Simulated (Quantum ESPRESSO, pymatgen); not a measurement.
# Lattice constants of PdSb₂: measured and computed

PdSb₂ (space group Pa3̄, No. 205), with a = 6.464 Å, as measured (doi:10.1002/zaac.19946200302). The cell and the atoms were relaxed at zero pressure with four functionals in Quantum ESPRESSO.

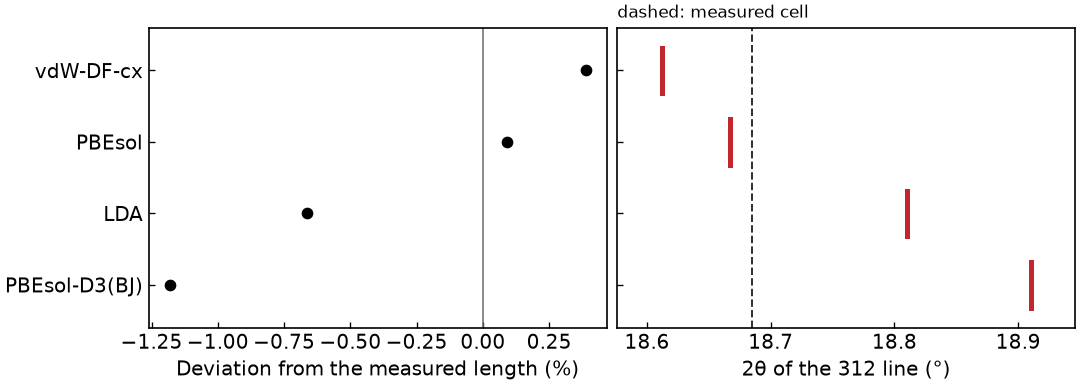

PBEsol comes closest to the measured volume (+0.3 %); PBEsol-D3(BJ) gives the smallest cell (−3.5 %) and vdW-DF-cx the largest (+1.2 %). The dispersion correction in PBEsol-D3(BJ) makes the cell's volume 3.8 % smaller than with PBEsol alone. In a powder pattern that matters: with Ag Kα radiation (0.5609 Å) the (312) line stands at 18.68° for the measured cell and between 18.61° and 18.91° for the computed ones, a smaller cell giving the larger angle. The computed cells leave out thermal expansion and zero-point motion, which usually make a real cell slightly larger; the temperature of the measurement isn't recorded.

| functional | a (Å) | volume (%) |
| --- | --- | --- |
| measured | 6.464 |  |
| PBEsol-D3(BJ) | 6.388 | −3.5 |
| LDA | 6.421 | −2.0 |
| PBEsol | 6.470 | +0.3 |
| vdW-DF-cx | 6.489 | +1.2 |

Wall times of the underlying runs (Sb2Pd), on shared hosts:

| program | run | level | atoms | k-mesh | cutoff | hardware | wall time |
| --- | --- | --- | --- | --- | --- | --- | --- |
| pymatgen | X-ray powder pattern | – | – | – | – | 4 threads of Arm Neoverse V2 | 1.4 s |
| Quantum ESPRESSO's pw.x | cell relaxation | PBEsol | 12 | 5×5×5 | 544.2 eV | 4 MPI ranks of Arm Neoverse V1 | 7.7 min |
| Quantum ESPRESSO's pw.x | cell relaxation | LDA | 12 | 5×5×5 | 544.2 eV | 4 MPI ranks of Arm Neoverse V1 | 7.5 min |
| Quantum ESPRESSO's pw.x | cell relaxation | PBEsol-D3(BJ) | 12 | 5×5×5 | 544.2 eV | 4 MPI ranks of Arm Neoverse V1 | 8.1 min |
| Quantum ESPRESSO's pw.x | cell relaxation | vdW-DF-cx | 12 | 5×5×5 | 544.2 eV | 4 MPI ranks of Arm Neoverse V1 | 7.5 min |

[This study's Quantum ESPRESSO runs used version 7.5.]
